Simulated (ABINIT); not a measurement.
# GaN: electron bands

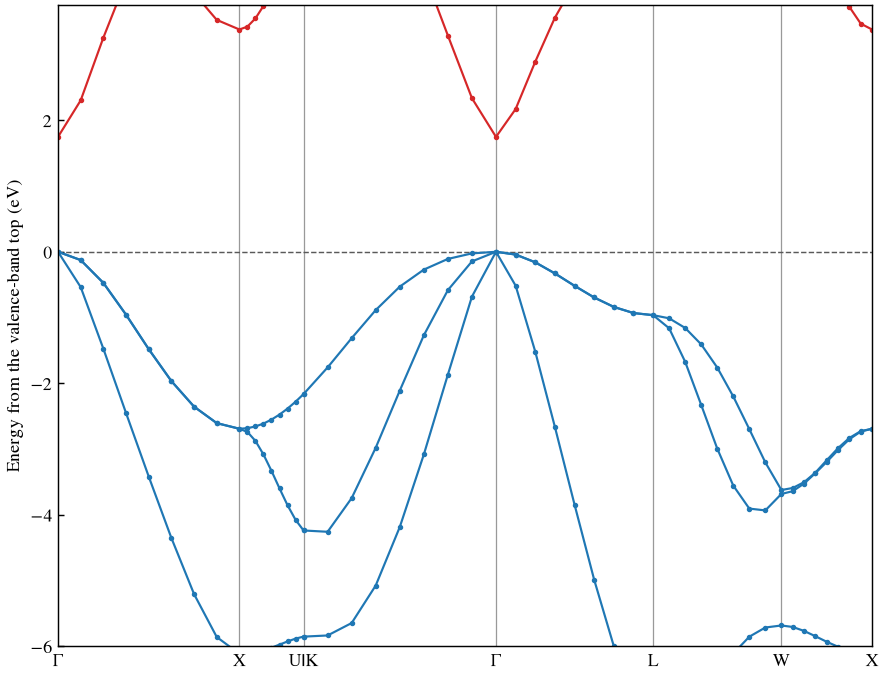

GaN, cubic, space group F4̄3m (No. 216); a = 4.507 Å. The bands below were computed with PBE in ABINIT (a plane-wave cutoff of 1225 eV). Dots are the computed points. Zero is the top of the valence band.

Both band edges lie at Γ on this path. The gap is 1.75 eV and direct on this path, to within 0.01 eV. Gaps from PBE tend to fall short of measured ones, often by a third or more.

| point | highest filled (eV) | lowest empty (eV) | difference (eV) |
| --- | --- | --- | --- |
| Γ | 0.00 | 1.75 | 1.75 |
| X | −2.69 | 3.38 | 6.07 |
| U | −2.16 | 5.02 | 7.19 |
| K | −2.16 | 5.02 | 7.19 |
| L | −0.96 | 4.67 | 5.63 |
| W | −3.62 | 6.24 | 9.86 |

Some of these levels lie outside the frame of the plot.

Measured cost of this study's runs, whether or not they are used above (ABINIT, PBE, GaN, 2 atoms, cutoff 45 Ha), all on 4 MPI ranks of Arm Neoverse V1, shared host:

| run | k-mesh | wall time |
| --- | --- | --- |
| SCF | 8×8×8 | 15 s |
| bands | – | 11 s |

Each time is that of one step. Some steps read the files of earlier runs, which need not all be listed here.
